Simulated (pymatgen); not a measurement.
# CuSi₂P₃ seen with X-rays and with neutrons

CuSi₂P₃ (space group P3m1, No. 156), with a = 3.732 Å and c = 9.086 Å (computed by DFT). Both patterns were computed from this one structure by kinematic theory, for Co Kα radiation (1.7903 Å) and neutrons of 1.1545 Å (nuclear scattering alone). The axis Q = 4π sin θ/λ doesn’t depend on the wavelength, so lines of the same planes stand at the same place.

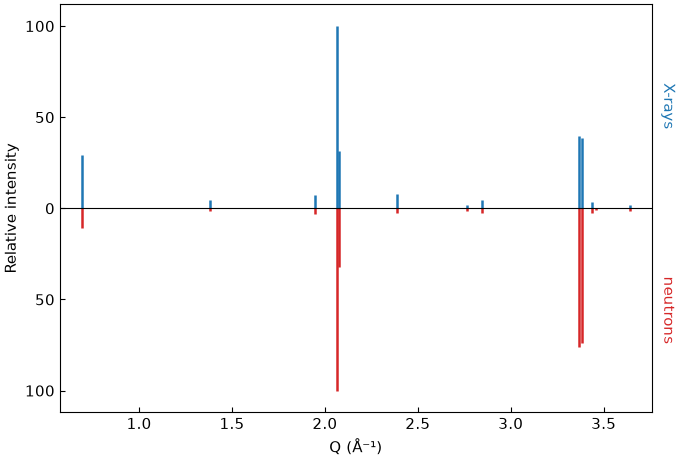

(011), at d = 3.045 Å, is the strongest line with both in the range shown. (110) goes from 40 % with X-rays to 76 % with neutrons. X-rays scatter from electrons, so Cu with 29 of them outweighs Si with 14, and the atoms' scattering falls off towards high Q. Neutrons scatter from nuclei, without such a fall-off, and with scattering lengths that have nothing to do with the number of electrons: 7.7 fm for Cu, 5.1 fm for P and 4.1 fm for Si. Both patterns are scaled to their strongest line in the range shown; lines under about 1 % are missing. The run says nothing on whether this crystal structure is the stable one.

Measured cost of the runs behind these results (pymatgen, CuSi2P3), all on 1 thread of Arm Neoverse V2, shared host:

| run | wall time |
| --- | --- |
| X-ray powder pattern | 1.3 s |
| neutron powder pattern | 1.2 s |
